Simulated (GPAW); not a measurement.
# Surface energy and work function of Nb(100) from slabs of 4 to 14 layers (PBE)

How do energy and work function of Nb(100) films settle with thickness, and what surface energy follows?

**Method.** GPAW 26.7.0, plane waves at 450 eV with PAW setups; symmetric 1×1 slabs cut at the tabulated lattice constant (two decimals; low-temperature values for the alkali metals), atoms at bulk places, 7.5 Å of vacuum on each side, one in-plane mesh for all thicknesses, Fermi-Dirac smearing of 0.1 eV. Energies are extrapolated to zero smearing and count from the program's reference atoms. Functional PBE. The cell's area is 10.890 Å².

Results, with one row withheld:

```
layers  energy (eV)  work function (eV)
     4     −37.7802                3.73
     5     −48.2527                3.73
     6     −58.6542                3.73
     7     −68.9714                3.73
     8     −79.3373                3.74
     9     −89.7071                3.74
    10    −100.0411                3.74
    11    −110.3971                3.74
    12    −120.7474                3.74
    14            ?                   ?
```

To predict: What surface energy do these runs give, and what energy and work function should the 14-layer slab have?

A: A slab of n layers has E(n) = nε + 2Aγ once its middle is bulk-like. A line through n = 6 to 12 has the slope ε = −10.3512 eV a layer and the intercept 2Aγ = 3.4675 eV (r.m.s. residual 10.8 meV). So γ = 3.4675 / (2 × 10.890 Å²) = 0.1592 eV/Å² = 2.55 J/m², with a standard error of about 0.02 J/m² from the scatter about the line. For 14 layers: 3.4675 + 14 × (−10.3512) = −141.450 eV; the run gives −141.445 eV, 4.8 meV over the line. The work function has no such law: from 6 to 12 layers it moves between 3.73 and 3.74 eV (mean 3.74), and the 14-layer slab gives 3.74 eV. The thinnest slab, 4 layers, lies −0.01 eV from that mean. The measured value for this face is 3.97 eV (“Anisotropic work function of elemental crystals” (2019, arxiv:1902.07811)); the unrelaxed 14-layer slab lies 0.23 eV under it.

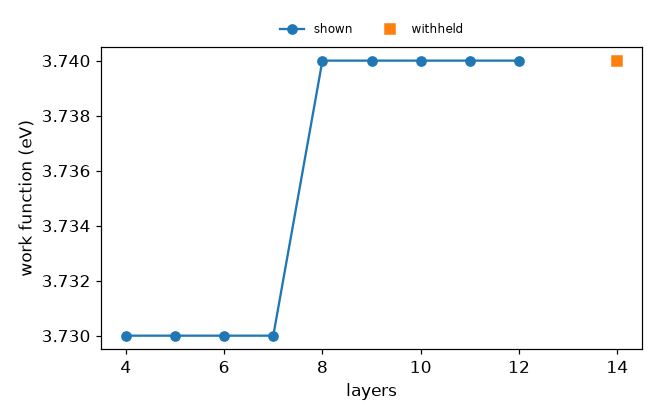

Work function against thickness.

**Limits.** The surfaces are unrelaxed, so γ is an upper bound for this functional and lattice constant. The tabulated lattice constant isn't the functional's own, which strains the slab a little.

Wall times in the study that this comes from, which may hold more runs than are used here (GPAW, whole script, PBE, Nb, k-mesh 16×16, cutoff 450 eV), all on 1 thread of Arm Neoverse V2, shared host:

| atoms | wall time |
| --- | --- |
| 4 | 3.6 min |
| 5 | 4.4 min |
| 6 | 11 min |
| 7 | 9.4 min |
| 8 | 18 min |
| 9 | 18 min |
| 10 | 33 min |
| 11 | 25 min |
| 12 | 74 min |
| 14 | 2 h |

[Logs are printed without paths, hosts, clocks, repeated set-up lines and the standing remarks that a program may print on its own settings, such as how far it seeks lower states.]
